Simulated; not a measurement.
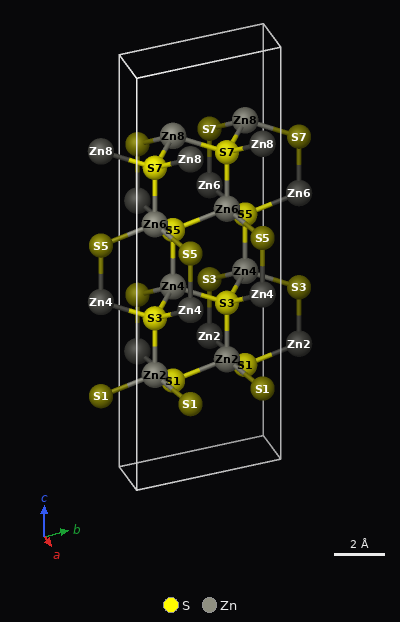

Fig. 1: The input geometry (ball-and-stick view of the 1 × 2 repeat of the cell, with the vacuum cut short, seen slightly off an axis; neighbours outside the cell are drawn fainter; atoms are numbered from 1 in the order of the input). An atom can appear more than once, as a periodic image. Near neighbours in the periodic cell (some may lie outside the picture): S has 3 Zn at 2.36 Å; Zn has 4 S at 2.36 Å; S has 4 Zn at 2.36 Å; Zn has 3 S at 2.36 Å.

ZnS: geometry relaxation (part 1 of 3)

System: ZnS (slab, 8 atoms in the cell).
Method: DFT PBE, scalar-relativistic, plane waves, PAW, no spin polarisation.

The structure derives from an entry of the Crystallography Open Database. It belongs to a series of runs on one base structure; here: (0 0 1) slab, atoms relaxed. Figures and captions count atoms from 1; the log counts them from 0 in places.

### The input
```yaml
crystal:
  lattice:
    - [3.8454929863, 0.0, 0.0]
    - [-1.9227464932, 3.3302946162, 0.0]
    - [0.0, 0.0, 25.2489383332]
  atoms:
    - { symbol: S, position: [0.3333333333, 0.6666666667, 0.2970421925] }
    - { symbol: Zn, position: [0.6666666667, 0.3333333333, 0.3283678013] }
    - { symbol: S, position: [0.6666666667, 0.3333333333, 0.4219055279] }
    - { symbol: Zn, position: [0.3333333333, 0.6666666667, 0.4532311367] }
    - { symbol: S, position: [0.3333333333, 0.6666666667, 0.5467688633] }
    - { symbol: Zn, position: [0.6666666667, 0.3333333333, 0.5780944721] }
    - { symbol: S, position: [0.6666666667, 0.3333333333, 0.6716321987] }
    - { symbol: Zn, position: [0.3333333333, 0.6666666667, 0.7029578075] }
basis:
  ecutwfc: 420
kpoints:
  mp_grid: { grid: [9, 9, 1] }
hamiltonian:
  xc: pbe
scf:
  occupations: { method: gaussian, width: 0.05 }
output:
  forces: true
  eigenvalues: true
  write_density: true
  write_potential: true
  elf: true
  volumetric_format: npy
relax:
  adjacent_minimum: "off"
  f_tol: 0.02
  max_steps: 60
efield:
  axis: 3
  dipole_correction: true
  ramp_width: 0.04
```

Launched with:
```bash
dft run input.yaml --threads 1 --pin off --max-ram 2560MiB --backend cpu --events-out ev --progress --plain --runs-dir out
```

### The program's output
```
Engine: dft, x86_64-unknown-linux-gnu
Pseudopotentials: kind: paw
Pseudopotential: S, paw, valence charge 6, recommended cutoff 420 eV (normal), S.paw
Pseudopotential: Zn, paw, valence charge 12, recommended cutoff 420 eV (normal), Zn.paw
Functional definition: PBE
  parameter kappa = 0.804
  parameter beta = 0.06672455060314922
  exchange = pbe_x(kappa = kappa, mu = beta*pi^2/3)
  correlation = pbe_c(beta = beta)
Crystal: 8 atoms, lattice volume = 323.354 Å³
Basis set: ecut = 420 eV, 6337 PW (Γ), exchange–correlation on 54×54×360 points (8 copies of the dense FFT grid, shifted against one another)
Bands: 44, of which v1, the nominal top of the filled ones, is band 36 counted from 1 (35 counted from 0)
Symmetry: 6 space group operations
Space group: P3m1 (ITA 156), of the structure as read, at distance tolerance 6.9e-5 Å
k-points: 12 of 81 (time reversal used)
Non-local potential: S, projectors of the file, l = 0: 2, l = 1: 2, l = 2: 2
Non-local potential: Zn, projectors of the file, l = 0: 2, l = 1: 2, l = 2: 3, l = 3: 1
PAW form: soft (Blöchl's): semilocal exchange-correlation on the pseudo side does not see the compensation charge
PAW one-centre angular grid: S, 110 points (default); XC on 64 Gauss nodes
PAW one-centre angular grid: Zn, 590 points (default); XC on 64 Gauss nodes
Initial density: superposition of atomic densities (neutral atoms: chi_scale 0, normalization atom), corrected by the library's trained network
Initial wavefunctions: pseudopotential atomic-orbital guess
Functional: x = pbe(κ = 0.804, μ = 0.2195149727645171), c = pbe(β = 0.06672455060314922)
SCF iter   1: F=—  HF=-16888.869155 eV  |F-HF|=—  |Δ(HF+E_count)|=         —  Δρ=3.98e-3  dr2=1.39e0  ethr=1.77e-3  p=0.255 e·Å  D=1.42e-1 V/Å  ΔV_dip=-3.60 eV  dr2_dipole=1.20e0  V_vac-E_F(+/−)=3.21/6.81 eV  ⟨swp⟩=10.9  Hψ=2861  notcnv=0  defer=12
efield: sawtooth ramp at fractional position 0.9800 (placed from the atoms, in the widest stretch of the axis that holds none; the zero of the levels goes with the place), width 0.0400; the density the first Hamiltonian is built on has a dipole p = 0.255 e·Å; the dipole correction subtracts the counter field D = 1.42e-1 V/Å, which shifts the + side's vacuum level by -3.60 eV against the − side's; the planar-averaged density in the ramp window peaks in size at 1.8e-5 e/Å³
preconditioner: auto → LDOS  [insulator: Δε(μ)=0.086 eV  Ē_g=9.876 eV  σ=0.050 eV  W_gap=0.74  n_scr=58 (ndim 8)  ℏωp=17.5 eV  f_vac=0.471  D(μ)=1.70/eV (n_scr^D=6)  ε∞_Penn≈4.1  β→1.0]
SCF iter   2: F=—  HF=-16888.905336 eV  |F-HF|=—  |Δ(HF+E_count)|=   3.62e-2  Δρ=1.35e-2  dr2=1.75e1  ethr=1.77e-3  p=0.321 e·Å  D=1.80e-1 V/Å  ΔV_dip=-4.54 eV  dr2_dipole=1.52e1  V_vac-E_F(+/−)=2.87/7.41 eV  ⟨swp⟩=2.2  Hψ=682  notcnv=0  defer=31  recentre
SCF iter   3: F=—  HF=-16888.844492 eV  |F-HF|=—  |Δ(HF+E_count)|=   6.08e-2  Δρ=2.93e-3  dr2=8.60e-1  ethr=1.77e-3  p=0.265 e·Å  D=1.48e-1 V/Å  ΔV_dip=-3.75 eV  dr2_dipole=7.42e-1  V_vac-E_F(+/−)=3.17/6.91 eV  ⟨swp⟩=1.9  Hψ=622  notcnv=0  defer=16
SCF iter   4: F=—  HF=-16888.820080 eV  |F-HF|=—  |Δ(HF+E_count)|=   2.44e-2  Δρ=2.61e-3  dr2=6.34e-1  ethr=1.19e-3  p=0.276 e·Å  D=1.55e-1 V/Å  ΔV_dip=-3.90 eV  dr2_dipole=5.53e-1  V_vac-E_F(+/−)=3.17/7.07 eV  ⟨swp⟩=1.7  Hψ=551  notcnv=0  defer=17
SCF iter   5: F=—  HF=-16888.810233 eV  |F-HF|=—  |Δ(HF+E_count)|=   9.85e-3  Δρ=1.98e-3  dr2=3.97e-1  ethr=8.81e-4  p=0.283 e·Å  D=1.58e-1 V/Å  ΔV_dip=-4.00 eV  dr2_dipole=3.43e-1  V_vac-E_F(+/−)=3.15/7.14 eV  ⟨swp⟩=1.0  Hψ=591  notcnv=0  defer=23
SCF iter   6: F=—  HF=-16888.805040 eV  |F-HF|=—  |Δ(HF+E_count)|=   5.19e-3  Δρ=1.07e-3  dr2=5.24e-2  ethr=5.51e-4  p=0.288 e·Å  D=1.61e-1 V/Å  ΔV_dip=-4.07 eV  dr2_dipole=4.33e-2  V_vac-E_F(+/−)=3.12/7.19 eV  ⟨swp⟩=1.0  Hψ=496  notcnv=0  defer=23
SCF iter   7: F=—  HF=-16888.804122 eV  |F-HF|=—  |Δ(HF+E_count)|=   9.18e-4  Δρ=7.02e-4  dr2=2.11e-2  ethr=7.28e-5  p=0.290 e·Å  D=1.62e-1 V/Å  ΔV_dip=-4.09 eV  dr2_dipole=1.70e-2  V_vac-E_F(+/−)=3.12/7.21 eV  ⟨swp⟩=1.0  Hψ=496  notcnv=0  defer=25
SCF iter   8: F=—  HF=-16888.803601 eV  |F-HF|=—  |Δ(HF+E_count)|=   5.21e-4  Δρ=3.09e-4  dr2=4.68e-4  ethr=2.92e-5  p=0.292 e·Å  D=1.63e-1 V/Å  ΔV_dip=-4.12 eV  dr2_dipole=1.52e-5  V_vac-E_F(+/−)=3.11/7.23 eV  ⟨swp⟩=1.0  Hψ=496  notcnv=0  defer=25
SCF iter   9: F=—  HF=-16888.803676 eV  |F-HF|=—  |Δ(HF+E_count)|=   7.49e-5  Δρ=4.20e-4  dr2=1.47e-2  ethr=6.51e-7  p=0.293 e·Å  D=1.64e-1 V/Å  ΔV_dip=-4.14 eV  dr2_dipole=1.31e-2  V_vac-E_F(+/−)=3.11/7.26 eV  ⟨swp⟩=2.1  Hψ=914  notcnv=0  defer=25
SCF iter  10: F=—  HF=-16888.803470 eV  |F-HF|=—  |Δ(HF+E_count)|=   2.05e-4  Δρ=1.82e-4  dr2=2.15e-3  ethr=6.51e-7  p=0.291 e·Å  D=1.63e-1 V/Å  ΔV_dip=-4.11 eV  dr2_dipole=1.63e-3  V_vac-E_F(+/−)=3.13/7.24 eV  ⟨swp⟩=2.0  Hψ=933  notcnv=0  defer=26
SCF iter  11: F=—  HF=-16888.803447 eV  |F-HF|=—  |Δ(HF+E_count)|=   2.34e-5  Δρ=6.98e-5  dr2=4.29e-4  ethr=6.51e-7  p=0.291 e·Å  D=1.63e-1 V/Å  ΔV_dip=-4.11 eV  dr2_dipole=2.92e-4  V_vac-E_F(+/−)=3.14/7.25 eV  ⟨swp⟩=1.0  Hψ=530  notcnv=0  defer=26
SCF iter  12: F=—  HF=-16888.803443 eV  |F-HF|=—  |Δ(HF+E_count)|=   4.06e-6  Δρ=3.85e-5  dr2=2.60e-5  ethr=5.95e-7  p=0.291 e·Å  D=1.63e-1 V/Å  ΔV_dip=-4.11 eV  dr2_dipole=6.04e-6  V_vac-E_F(+/−)=3.14/7.25 eV  ⟨swp⟩=1.0  Hψ=498  notcnv=0  defer=26
iter 13 did not close the SCF: its close was put off until two iterations running show no level that it waits for move by more than its bar (scf_convergence_deferred on its scf_iter line)
SCF iter  13: F=-16888.803438 eV  HF=-16888.803441 eV  |F-HF|=3.19e-6  |Δ(HF+E_count)|=   1.92e-6  Δρ=2.42e-5  dr2=3.72e-6  ethr=1.39e-8  p=0.290 e·Å  D=1.63e-1 V/Å  ΔV_dip=-4.10 eV  dr2_dipole=4.38e-7  V_vac-E_F(+/−)=3.15/7.25 eV  ⟨swp⟩=21.1  Hψ=5905  notcnv=0
iter 14 did not close the SCF: its close was put off until two iterations running show no level that it waits for move by more than its bar (scf_convergence_deferred on its scf_iter line)
SCF iter  14: F=-16888.803436 eV  HF=-16888.803440 eV  |F-HF|=4.71e-6  |Δ(HF+E_count)|=   3.99e-7  Δρ=1.42e-5  dr2=3.19e-6  ethr=5.16e-9  p=0.290 e·Å  D=1.62e-1 V/Å  ΔV_dip=-4.10 eV  dr2_dipole=2.24e-6  V_vac-E_F(+/−)=3.15/7.25 eV  ⟨swp⟩=9.9  Hψ=4657  notcnv=0
SCF iter  15: F=-16888.803440 eV  HF=-16888.803440 eV  |F-HF|=3.52e-7  |Δ(HF+E_count)|=   1.27e-7  Δρ=8.80e-6  dr2=5.65e-7  ethr=4.43e-9  p=0.290 e·Å  D=1.62e-1 V/Å  ΔV_dip=-4.10 eV  dr2_dipole=1.28e-8  V_vac-E_F(+/−)=3.15/7.25 eV  ⟨swp⟩=10.9  Hψ=4561  notcnv=0
SCF 1 converged in 15 iterations: F = -16888.803440 eV  dr2 = 5.65e-7
  greatest PAW one-centre occupation: 0.985 electrons in one spin orbital (limit 2), on the Zn atom at site 7 (counted from 0), in its partial waves of l = 2
relax step   1: F+E_penalty+E_count = -16888.80344000 eV  Δ(F+E_penalty+E_count) = +0.000e0 eV  max|allowed force component| = 9.697e-1 eV/Å  Δτ_max = 0.0000 Å  (15 SCF iters, dr2 threshold 1.00e-5 eV, accepted)
Initial density: handed on by an earlier stage of this run
Initial wavefunctions: those handed on with the density
iter 1 solved again at ethr=5.93e-4 eV; its pass at ethr=3.10e-3 eV (dr2=4.27e-1 eV) is discarded
SCF iter   1: F=—  HF=-16888.934171 eV  |F-HF|=—  |Δ(HF+E_count)|=         —  Δρ=2.48e-3  dr2=4.06e-1  ethr=5.93e-4  p=0.290 e·Å  D=1.62e-1 V/Å  ΔV_dip=-4.10 eV  dr2_dipole=3.32e-1  V_vac-E_F(+/−)=3.01/7.11 eV  ⟨swp⟩=1.0  Hψ=1769  notcnv=0  defer=32
efield: sawtooth ramp at fractional position 0.9800 (handed on by an earlier solve), width 0.0400; the density the first Hamiltonian is built on has a dipole p = 0.290 e·Å; the dipole correction subtracts the counter field D = 1.62e-1 V/Å, which shifts the + side's vacuum level by -4.10 eV against the − side's; the planar-averaged density in the ramp window peaks in size at 4.7e-6 e/Å³
preconditioner: auto → LDOS  [insulator: Δε(μ)=0.114 eV  Ē_g=9.803 eV  σ=0.050 eV  W_gap=0.84  n_scr=58 (ndim 8)  ℏωp=17.5 eV  f_vac=0.472  D(μ)=1.49/eV (n_scr^D=6)  ε∞_Penn≈4.2  β→1.0]
SCF iter   2: F=—  HF=-16889.998460 eV  |F-HF|=—  |Δ(HF+E_count)|=    1.06e0  Δρ=3.21e-2  dr2=9.89e1  ethr=5.64e-4  p=0.377 e·Å  D=2.11e-1 V/Å  ΔV_dip=-5.32 eV  dr2_dipole=8.31e1  V_vac-E_F(+/−)=2.20/7.52 eV  ⟨swp⟩=3.6  Hψ=709  notcnv=0  defer=33  recentre
SCF iter   3: F=—  HF=-16888.931699 eV  |F-HF|=—  |Δ(HF+E_count)|=    1.07e0  Δρ=2.28e-3  dr2=3.89e-1  ethr=5.64e-4  p=0.292 e·Å  D=1.63e-1 V/Å  ΔV_dip=-4.12 eV  dr2_dipole=3.20e-1  V_vac-E_F(+/−)=3.00/7.12 eV  ⟨swp⟩=2.8  Hψ=717  notcnv=0  defer=30
SCF iter   4: F=—  HF=-16888.922931 eV  |F-HF|=—  |Δ(HF+E_count)|=   8.77e-3  Δρ=1.82e-3  dr2=2.83e-1  ethr=5.40e-4  p=0.296 e·Å  D=1.66e-1 V/Å  ΔV_dip=-4.18 eV  dr2_dipole=2.40e-1  V_vac-E_F(+/−)=2.98/7.16 eV  ⟨swp⟩=1.0  Hψ=624  notcnv=0  defer=30
SCF iter   5: F=—  HF=-16888.917895 eV  |F-HF|=—  |Δ(HF+E_count)|=   5.04e-3  Δρ=1.58e-3  dr2=9.96e-2  ethr=3.93e-4  p=0.306 e·Å  D=1.71e-1 V/Å  ΔV_dip=-4.32 eV  dr2_dipole=7.35e-2  V_vac-E_F(+/−)=2.91/7.23 eV  ⟨swp⟩=1.0  Hψ=496  notcnv=0  defer=30
SCF iter   6: F=—  HF=-16888.916809 eV  |F-HF|=—  |Δ(HF+E_count)|=   1.09e-3  Δρ=7.36e-4  dr2=6.12e-2  ethr=1.38e-4  p=0.302 e·Å  D=1.69e-1 V/Å  ΔV_dip=-4.27 eV  dr2_dipole=5.24e-2  V_vac-E_F(+/−)=2.95/7.22 eV  ⟨swp⟩=1.0  Hψ=496  notcnv=0  defer=30
SCF iter   7: F=—  HF=-16888.916468 eV  |F-HF|=—  |Δ(HF+E_count)|=   3.41e-4  Δρ=6.48e-4  dr2=4.64e-2  ethr=8.50e-5  p=0.303 e·Å  D=1.69e-1 V/Å  ΔV_dip=-4.28 eV  dr2_dipole=3.97e-2  V_vac-E_F(+/−)=2.96/7.23 eV  ⟨swp⟩=1.0  Hψ=520  notcnv=0  defer=30
SCF iter   8: F=—  HF=-16888.916003 eV  |F-HF|=—  |Δ(HF+E_count)|=   4.65e-4  Δρ=4.92e-4  dr2=2.18e-2  ethr=6.44e-5  p=0.304 e·Å  D=1.70e-1 V/Å  ΔV_dip=-4.29 eV  dr2_dipole=1.84e-2  V_vac-E_F(+/−)=2.96/7.25 eV  ⟨swp⟩=1.0  Hψ=520  notcnv=0  defer=30
SCF iter   9: F=—  HF=-16888.915876 eV  |F-HF|=—  |Δ(HF+E_count)|=   1.27e-4  Δρ=4.05e-4  dr2=1.16e-2  ethr=3.03e-5  p=0.304 e·Å  D=1.70e-1 V/Å  ΔV_dip=-4.30 eV  dr2_dipole=9.62e-3  V_vac-E_F(+/−)=2.96/7.26 eV  ⟨swp⟩=1.0  Hψ=547  notcnv=0  defer=30
SCF iter  10: F=—  HF=-16888.915712 eV  |F-HF|=—  |Δ(HF+E_count)|=   1.63e-4  Δρ=3.84e-5  dr2=5.34e-5  ethr=1.61e-5  p=0.305 e·Å  D=1.71e-1 V/Å  ΔV_dip=-4.31 eV  dr2_dipole=4.16e-5  V_vac-E_F(+/−)=2.95/7.26 eV  ⟨swp⟩=1.2  Hψ=529  notcnv=0  defer=30
SCF iter  11: F=-16888.915691 eV  HF=-16888.915699 eV  |F-HF|=7.58e-6  |Δ(HF+E_count)|=   1.39e-5  Δρ=2.01e-5  dr2=6.56e-6  ethr=7.41e-8  p=0.305 e·Å  D=1.71e-1 V/Å  ΔV_dip=-4.31 eV  dr2_dipole=2.95e-6  V_vac-E_F(+/−)=2.94/7.25 eV  ⟨swp⟩=20.5  Hψ=5984  notcnv=0
SCF 2 converged in 11 iterations: F = -16888.915691 eV  dr2 = 6.56e-6
  Residual-converged pass: ⟨swp⟩=1.0  Hψ=576  notcnv=0  max |occ|·‖R‖ = 7.0e-9 eV (tolerance 1.0e-8 eV)  dr2=6.56e-6  dr2_onsite=2.60e-7  max |Δocc| = 1.0e-10
relax step   2: F+E_penalty+E_count = -16888.91569096 eV  Δ(F+E_penalty+E_count) = -1.123e-1 eV  max|allowed force component| = 7.604e-1 eV/Å  Δτ_max = 0.0675 Å  (11 SCF iters, dr2 threshold 5.88e-5 eV, accepted)
[... from here on the SCF iterations and repeated set-up lines of each step are left out, up to the last step ...]
SCF 3 converged in 11 iterations: F = -16889.158185 eV  dr2 = 2.44e-8
relax step   3: F+E_penalty+E_count = -16889.15818488 eV  Δ(F+E_penalty+E_count) = -2.425e-1 eV  max|allowed force component| = 4.259e-1 eV/Å  Δτ_max = 0.1943 Å  (11 SCF iters, dr2 threshold 3.61e-5 eV, accepted)
SCF 4 converged in 6 iterations: F = -16889.253741 eV  dr2 = 5.27e-5
relax step   4: F+E_penalty+E_count = -16889.25374057 eV  Δ(F+E_penalty+E_count) = -9.556e-2 eV  max|allowed force component| = 2.624e-1 eV/Å  Δτ_max = 0.2000 Å  (6 SCF iters, dr2 threshold 5.69e-5 eV, accepted)
SCF 5 converged in 8 iterations: F = -16889.367836 eV  dr2 = 3.15e-6
relax step   5: F+E_penalty+E_count = -16889.36783557 eV  Δ(F+E_penalty+E_count) = -1.141e-1 eV  max|allowed force component| = 2.493e-1 eV/Å  Δτ_max = 0.1952 Å  (8 SCF iters, dr2 threshold 2.16e-5 eV, accepted)
SCF 6 converged in 8 iterations: F = -16889.446207 eV  dr2 = 3.68e-6
```

Time and hardware: the PBE relaxation behind this (8 atoms in its input) needed 10 min of wall time on one thread of Intel Xeon at 2.5 GHz (Skylake/Cascade Lake), with a peak memory of 0.56 GiB. The host was shared with other jobs. The program was a development build.
